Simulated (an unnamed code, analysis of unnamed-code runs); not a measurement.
# V_Br in LiBr (Fm-3m), charge 0, part 2 of 2

One charge state (0) of a vacancy in LiBr (Fm-3m), run in a cell of 90 host atoms with 1 Br taken out.

unnamed code; plane-wave PAW DFT, PBE; relaxation and single points of a defect supercell.

So far: The structure; Geometry, PBE.

**3. Single point on the relaxed structure**

Level of this step: plane-wave PAW DFT, PBE; single point of a neutral defect supercell on the structure relaxed with PBE (unnamed code).

This run also reports how far each state near the gap is spread, and the spin density at the nuclei.

q0_M1.point/input.yaml

```yaml
crystal:
  checkpoint: "../q0_M1.relax_smeared.run"
  host: checkpoint
basis:
  ecutwfc: 420
  xc_grid: 2
hamiltonian:
  xc: pbe
kpoints:
  mp_grid: { grid: [1, 1, 1] }
magnetization:
  spin_polarized: true
  initial_magnetization: 1
  spin_locking: { lock_magnetization: hard }
scf:
  occupations: { method: fermi_dirac, width: 0.01 }
  max_iter: 80
output:
  forces: true
  eigenvalues: true
  charged_corrections:
    epsilon: 3.56
    static_epsilon: 12.63
    defect_position: [0.5, 0.5, 0.5]
  eigenstates: { localisation: true }
  populations: true
  efg: {}
  band_densities: [{ bands: [v1, v1] }, { bands: [c1, c1] }]
  write_density: true
  write_potential: true
  volumetric_format: npy
  elf: true
checkpoint:
  read: "../q0_M1.relax_smeared.run"
  write: "../q0_M1.point.run"
  compress: false
  write_wavefunctions: false
  write_every: 100000
```

The run is started by

```
$ dft run input.yaml --threads 4 --pin off --max-ram 7536MiB --backend cpu --events-out ev --progress --plain --runs-dir out
```

Numbers of over 12 decimals in the logs are rounded to 6 here.

Output:

```text
[...]
crystal.checkpoint: the structure is that of <dir>, a `relax` run, at its step 5: its result, under pbe at a charge of 0 e; 89 atoms read, 0 with a starting moment; crystal.structure_sha256 for this input is
[...]
Crystal: 89 atoms, lattice volume = 1880.800 Å³
Basis set: ecut = 420 eV, 36763 PW (Γ), exchange–correlation on 160×160×270 points (8 copies of the dense FFT grid, shifted against one another)
Bands: 311, of which v1, the nominal top of the filled ones, is band 222 counted from 1 (221 counted from 0)
Symmetry: 1 space group operations
[...]
k-points: 1
[...]
Starting moments: Σ|m| = 1 μB on 89 of 89 sites; this step starts from the density that it was given
[...]
SCF iter   1: F=—  HF=-131804.627865 eV  |F-HF|=—  |Δ(HF+E_count)|=         —  Δρ=3.36e-7 (↑3.35e-7 ↓3.36e-7)  dr2=1.20e-8  dr2_m=1.16e-10  M=1.000 μB ∫|m|=1.036 μB  β_m=0.30  ethr=8.57e-12  ⟨swp⟩=5.0  Hψ=1481  notcnv=0
[...]
SCF iter   2: F=-131804.627865 eV  HF=-131804.627865 eV  |F-HF|=2.50e-9  |Δ(HF+E_count)|=   2.94e-9  Δρ=2.62e-7 (↑2.62e-7 ↓2.60e-7)  dr2=7.45e-9  dr2_m=6.79e-11  M=1.000 μB ∫|m|=1.036 μB  ethr=2.71e-12  ⟨swp⟩=6.5  Hψ=2545  notcnv=0
SCF 1 converged in 2 iterations: F = -131804.627865 eV  dr2 = 7.45e-9
[...]
SCF converged after 2 iterations
Magnetization: 1.0000 μB (222.0000 up, 221.0000 down)
Absolute magnetization: 1.0367 μB (∫|ρ↑−ρ↓|, with the PAW one-centre terms)
[...]
Per-site moments (μB) at R_I (Å): [(6.272250875475043e-5, 1.135819), (2.4470848993762456e-5, 1.135034), (2.764873519972682e-5, 1.135218), [... 86 left out ...]
Free energy (F): -131804.627865 eV
[...]
Internal energy: -131804.627865 eV  (E = F + TS)
E sigma→0 (E₀):  -131804.627865 eV
Fermi energy:    5.784413 (↑ 6.135464, ↓ 4.049444) eV
[...]
--- Forces (eV/Å), atoms counted from 1 ---
  atom   1  Li    -0.00016283    -0.00017067     0.00017267
  atom   2  Br    -0.00030351    -0.00011642    -0.00039829
  [... 15 atoms left out ...]
  atom  18  Br     0.00098536     0.00068104    -0.00075375
  [... 19 atoms left out ...]
  atom  38  Br     0.00053867     0.00110387    -0.00097944
  [... 7 atoms left out ...]
  atom  46  Li    -0.00039227    -0.00042643    -0.00066476
  atom  47  Br     0.00104645     0.00105595    -0.00045256
  [... 5 atoms left out ...]
  atom  53  Br    -0.00057403    -0.00066526     0.00069471
  atom  54  Li     0.00068113    -0.00129337    -0.00067492
  [... 1 atom left out ...]
  atom  56  Li     0.00081357    -0.00024309     0.00011737
  [... 17 atoms left out ...]
  atom  74  Li    -0.00089929     0.00043849    -0.00050491
  [... 1 atom left out ...]
  atom  76  Li    -0.00032582     0.00068663     0.00029211
  [... 7 atoms left out ...]
  atom  84  Li     0.00061314     0.00062510     0.00102236
  [... 5 atoms left out ...]
  max |Σ_I F_I| component: 1.17e-5 eV/Å
--- PAW observables at the nuclei: V_zz in 10²¹ V/m², potentials from the cell's mean, atoms counted from 1 ---
  [... 34 lines on atoms farther from the defect left out ...]
  atom  18  Br V_zz =    +2.222535   η = 0.2053   by run symmetry: allowed
            electrostatic potential = -4905.207431 V   contact ρ = 293235.980449 e/Å³   contact ρ_s (e/Å³): all electrons +0.470064, valence +0.460016
  [... 38 lines on atoms farther from the defect left out ...]
  atom  38  Br V_zz =    +2.222692   η = 0.2053   by run symmetry: allowed
[...]
atom  46  Li V_zz =    +0.021293   η = 0.3480   by run symmetry: allowed
[...]
atom  47  Br V_zz =    +2.282216   η = 0.2129   by run symmetry: allowed
[...]
atom  53  Br V_zz =    +2.229506   η = 0.2103   by run symmetry: allowed
[...]
atom  54  Li V_zz =    +0.021091   η = 0.3730   by run symmetry: allowed
[...]
atom  56  Li V_zz =    +0.021077   η = 0.3743   by run symmetry: allowed
[...]
atom  74  Li V_zz =    +0.021045   η = 0.3746   by run symmetry: allowed
[...]
atom  76  Li V_zz =    +0.021082   η = 0.3734   by run symmetry: allowed
[...]
atom  84  Li V_zz =    +0.021210   η = 0.3484   by run symmetry: allowed
[...]
--- Band table (eV) ---
[...]
--- Löwdin populations: 89 sites ---
  site symbol       q [e]    m [muB]
     0     Li      2.3781     0.0004
     1     Br      7.5610     0.0001
  [... 15 atoms left out ...]
    17     Br      7.5632     0.0123
  [... 19 atoms left out ...]
    37     Br      7.5632     0.0122
  [... 7 atoms left out ...]
    45     Li      2.4278     0.0901
    46     Br      7.5630     0.0121
  [... 5 atoms left out ...]
    52     Br      7.5632     0.0123
    53     Li      2.4277     0.0902
  [... 1 atom left out ...]
    55     Li      2.4275     0.0898
  [... 17 atoms left out ...]
    73     Li      2.4276     0.0900
  [... 1 atom left out ...]
    75     Li      2.4274     0.0897
  [... 7 atoms left out ...]
    83     Li      2.4279     0.0904
  [... 5 atoms left out ...]
  spilling = 0.006730 (of n_electrons = 443.000000)
--- Band densities, each state counted as filled ---
  window                                       electrons  max residual (eV)  cut levels
  bands: [v1, v1]                    1.000000 + 1.000000             1.6e-4           0
  bands: [c1, c1]                    1.000000 + 1.000000             7.4e-5           0
```

The job ended after 20 s (4 threads of Intel Xeon Platinum 8488C (Sapphire Rapids), shared host; peak memory 3.3 GiB).

States next to the filling edge at the first k-point, on the run's own zero (eigenstates.tsv). The participation number counts the atoms that a state is spread over, of 89; bands count from 0.

| spin | band | energy (eV) | occupation | participation | largest share on | share |
| --- | --- | --- | --- | --- | --- | --- |
| down | 215 | 1.768 | 1.00 | 36.9 | Br6 | 0.05 |
| down | 216 | 1.792 | 1.00 | 35.6 | Br28 | 0.04 |
| down | 217 | 1.792 | 1.00 | 35.7 | Br83 | 0.04 |
| down | 218 | 1.866 | 1.00 | 48.7 | Br8 | 0.03 |
| down | 219 | 1.873 | 1.00 | 46.6 | Br10 | 0.03 |
| down | 220 | 1.874 | 1.00 | 46.4 | Br89 | 0.03 |
| down | 221 | 6.216 | 0.00 | 16.2 | Li54 | 0.10 |
| down | 222 | 6.995 | 0.00 | 76.2 | Li54 | 0.03 |
| down | 223 | 7.596 | 0.00 | 78.1 | Li52 | 0.02 |
| down | 224 | 7.650 | 0.00 | 71.7 | Li80 | 0.02 |
| down | 225 | 7.657 | 0.00 | 83.0 | Li48 | 0.02 |
| up | 216 | 1.790 | 1.00 | 36.0 | Br28 | 0.04 |
| up | 217 | 1.790 | 1.00 | 36.0 | Br83 | 0.04 |
| up | 218 | 1.864 | 1.00 | 48.4 | Br8 | 0.03 |
| up | 219 | 1.872 | 1.00 | 46.1 | Br10 | 0.03 |
| up | 220 | 1.873 | 1.00 | 45.9 | Br89 | 0.03 |
| up | 221 | 5.353 | 1.00 | 10.9 | Li54 | 0.12 |
| up | 222 | 6.918 | 0.00 | 84.0 | Li3 | 0.02 |
| up | 223 | 7.543 | 0.00 | 47.2 | Li84 | 0.04 |
| up | 224 | 7.616 | 0.00 | 47.7 | Li11 | 0.03 |
| up | 225 | 7.650 | 0.00 | 82.8 | Li48 | 0.02 |
| up | 226 | 7.705 | 0.00 | 72.0 | Li5 | 0.03 |

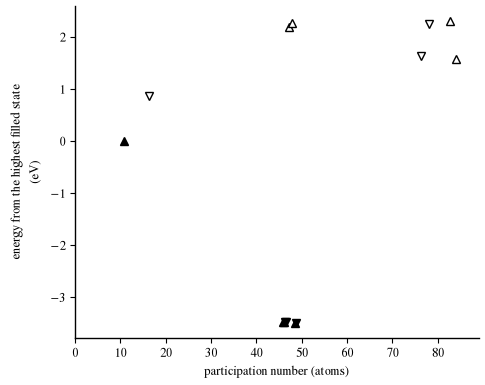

States next to the filling edge at the first k-point: energy against spread. Filled marks are occupied, open marks empty; triangles up and down are the spins.

Under PBE at the zone centre alone, the highest filled state is spin up, spread over 11 of 89 atoms, and the lowest empty one, 0.86 eV above it, is spin down, spread over 16 of 89 atoms.

Valence electrons by atom (Löwdin), nearest atoms first, with the excess over far atoms of the same element, which can also hold differences between inequivalent host sites (the log counts sites from 0):

| atom | distance from the centre (Å) | electrons | excess |
| --- | --- | --- | --- |
| Li56 | 2.74 | 2.427 | 0.049 |
| Li54 | 2.74 | 2.428 | 0.049 |
| Li84 | 2.74 | 2.428 | 0.050 |
| Li46 | 2.74 | 2.428 | 0.049 |
| Li76 | 2.74 | 2.427 | 0.049 |
| Li74 | 2.74 | 2.428 | 0.049 |
| Br18 | 3.86 | 7.563 | 0.003 |
| Br47 | 3.86 | 7.563 | 0.002 |

The atoms' spheres hold 0.23 of the 1 μB, none over 0.03 μB.

Contact couplings A = (2/3) μ0 ge μB gN μN ρs / (2S h), for each element's most abundant magnetic isotope:

| atom | isotope | distance from the centre (Å) | contact spin density (e/Å³) | A (MHz) |
| --- | --- | --- | --- | --- |
| Br16 | 79Br | 3.87 | 0.761 | 126.7 |
| Br55 | 79Br | 3.87 | 0.761 | 126.7 |
| Br75 | 79Br | 3.87 | 0.761 | 126.7 |
| Br36 | 79Br | 3.87 | 0.761 | 126.6 |
| Br26 | 79Br | 3.87 | 0.741 | 123.3 |
| Br65 | 79Br | 3.88 | 0.740 | 123.3 |
| Br44 | 79Br | 3.87 | 0.492 | 81.9 |
| Br47 | 79Br | 3.86 | 0.491 | 81.7 |
| Br53 | 79Br | 3.86 | 0.472 | 78.5 |
| Br73 | 79Br | 3.87 | 0.471 | 78.5 |

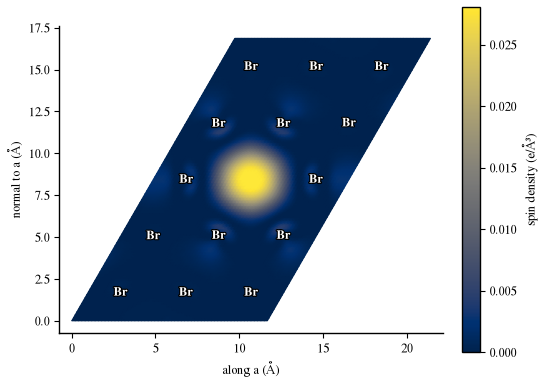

Spin density in the ac plane at fractional y = 0.500, through the centre, with atoms of Br within 0.45 Å of it.

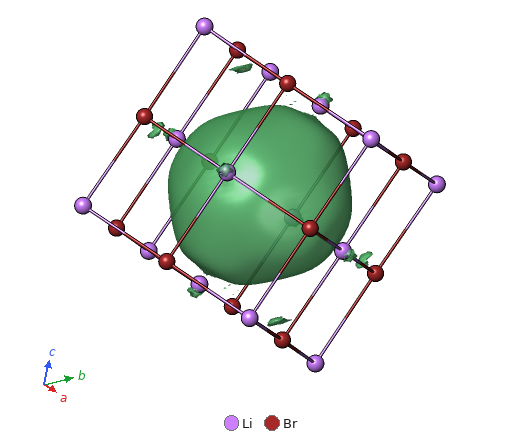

Surface of spin density = 0.0045 e/Å³, which holds about 70 % of the integral of its size. Atoms within 5.5 Å of the centre are drawn.

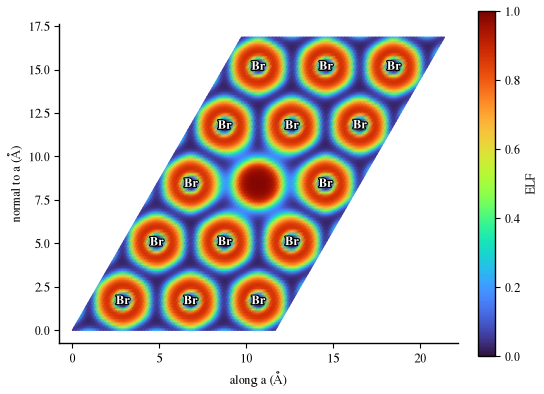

ELF in the ac plane at fractional y = 0.500, through the centre, with atoms of Br within 0.45 Å of it. It is the smooth field of the valence electrons, not physical close to the nuclei.

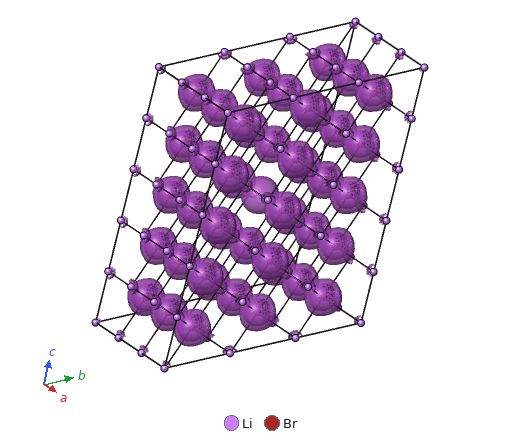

Surface of ELF = 0.85. Bonds to atoms that aren't drawn are left out.

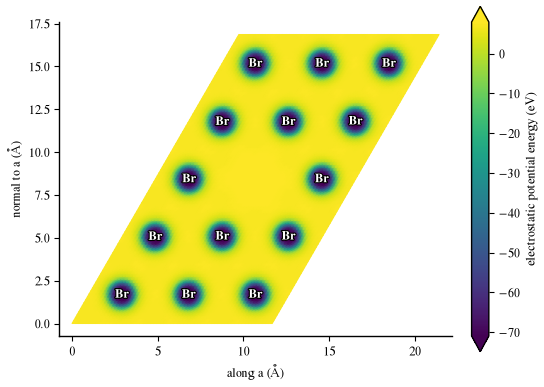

Electrostatic potential energy in the ac plane at fractional y = 0.500, through the centre, with atoms of Br within 0.45 Å of it. With pseudopotentials it is smooth inside the atoms' cores, unlike the true potential.

From the caveats of place-levels on the PBE run of this state at the zone centre alone, each cut to its opening words:

- charge 0 (1 μB): its only k-point is the zone centre, where a defect's energies can be off by tenths of an eV or more
- charge 0 (1 μB): flagged: stability check not made

**4. Outcome**

* charge: 0
* total moment: 1.00 μB, locked in the input
* energy gained in the first finished relaxation of this state as set up: 0.16 eV, from the randomly displaced start
* largest displacement from the ideal sites: 0.03 Å
* atoms nearest to the centre: Li 2.74, Li 2.74, Li 2.74, Li 2.74, Li 2.74, Li 2.74 Å
* highest filled state at the first k-point: spin up, spread over 11 of 89 atoms
* lowest empty state at the first k-point: 0.86 eV above it, spin down, spread over 16 of 89 atoms
* largest contact hyperfine coupling: 127 MHz (79Br, Br16)

What this shows: At charge 0 the cell relaxes by 0.16 eV from its start (a figure that depends in part on that start) in its first finished relaxation; after the last one (PBE) atoms stand up to 0.03 Å from the ideal sites; at the first k-point the highest filled state is spread over 11 of 89 atoms and the lowest empty one lies 0.86 eV above it. place-levels (PBE) holds charge 0 at 1 μB, and puts (+1/0) at 3.90 eV above the valence top, with a gap of 4.91 eV. The energy fell by 0.164 eV from the randomly displaced start; against the sites as typed, Br38 ends farthest off, by 0.03 Å, once the mean shift is taken out. Limits: sampling at the zone centre alone can move energies of charged and open-shell states by tenths of an eV or more in cells of this size; PBE makes the gap too small and tends to spread out bound carriers.

[Logs are printed without paths, hosts, clocks, repeated set-up lines and the standing remarks that a program may print on its own settings, such as how far it seeks lower states.]

[Hosts, paths, dates, database ids (printed as entryN), source tags and the programs' standing remarks are cut or masked in the printed files.]

[A defect's name tells the site on which it was built; relaxed atoms can leave that site.]

[For some hosts the program warned that the k-mesh of the response run may be too coarse for force constants and the static dielectric constant; such warnings are not shown here.]
